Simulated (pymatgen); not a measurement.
# LiZnSO₄F: X-ray and neutron lines compared

LiZnSO₄F in the orthorhombic space group Pnma; a = 7.565 Å, b = 6.375 Å and c = 7.579 Å (computed by DFT). Both patterns were computed from this one structure by kinematic theory, for Cu Kα₁ radiation (1.5406 Å) and neutrons of 1.622 Å (nuclear scattering alone). The axis d doesn’t depend on the wavelength, so lines of the same planes stand at the same place.

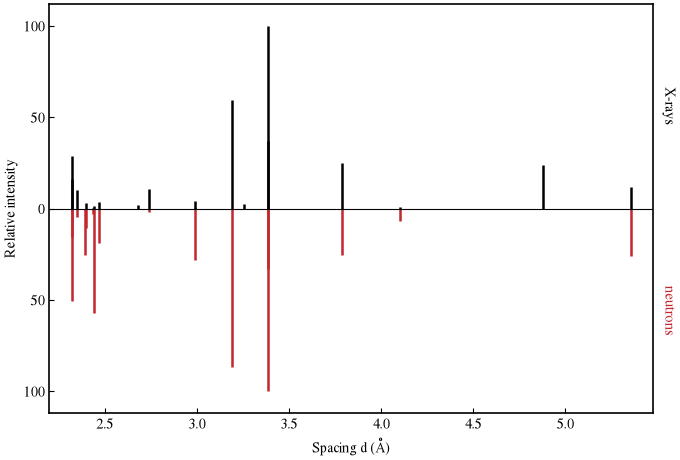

(201), at d = 3.384 Å, is the strongest line with both in the range shown. (022) goes from 2 % with X-rays to 57 % with neutrons. X-rays scatter from electrons, so Zn with 30 of them outweighs Li with 3, and the atoms' scattering falls off towards small d. Neutrons scatter from nuclei, without such a fall-off, and with scattering lengths that have nothing to do with the number of electrons: 5.7 fm for Zn, 2.8 fm for S, 5.7 fm for F, 5.8 fm for O and −1.9 fm for Li. The negative sign of Li means a phase opposite to that of the other nuclei. Both patterns are scaled to their strongest line in the range shown; lines under about 2 % are missing. The run says nothing on whether this crystal structure is the stable one.

What the underlying runs cost (pymatgen, LiZnSO4F), all on 1 thread of Arm Neoverse V2, shared host:

| run | wall time |
| --- | --- |
| X-ray powder pattern | 1.4 s |
| neutron powder pattern | 1.3 s |
